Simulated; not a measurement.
# A sum rule for PbSe

Clausthalite (PbSe) in the cubic space group Fm3̄m, a = 6.121 Å. The response was computed with r²SCAN, for independent particles, on a mesh of 10 × 10 × 10 k-points with the bands interpolated in between, with Gaussian lines of 0.17 eV full width.

All transitions between bands add to the electrons' share of the dielectric constant, ε∞, each weighted by the inverse of its energy.

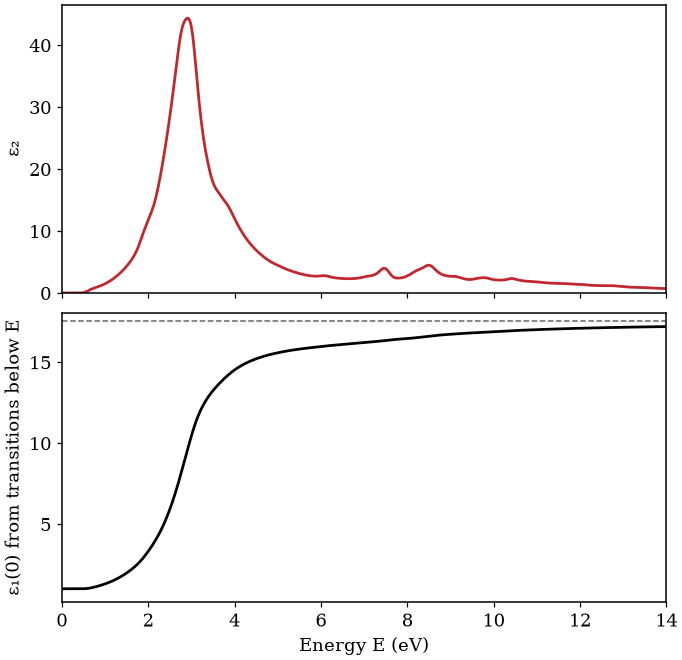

The lower curve adds up the transitions by ε₁(0) = 1 + (2/π) ∫ ε₂(E)/E dE, from zero to the energy on the axis. The dashed line marks where the run's own curve of ε₁ starts, 17.54. Half of what exceeds 1 is reached at 2.9 eV; transitions above 8 eV add 1.08. The integral ends at 17.20, so a small part comes from transitions beyond the plot. Weighted with E instead of 1/E, the same integral counts electrons: up to 14 eV it comes to 9.7 electrons for each PbSe.

Local fields, left out here, as a rule lower ε∞. Two errors of the gap work against each other: r²SCAN as a rule makes it too small, and leaving out spin–orbit coupling, which is sizeable for Pb, as a rule makes it too large.

The run (SCF, optical response and bands, r2SCAN, PbSe, 2 atoms, k-mesh 6×6×6, cutoff 500 eV, dense mesh 10×10×10) took 14 s on 4 threads of Arm Neoverse V2, shared host.
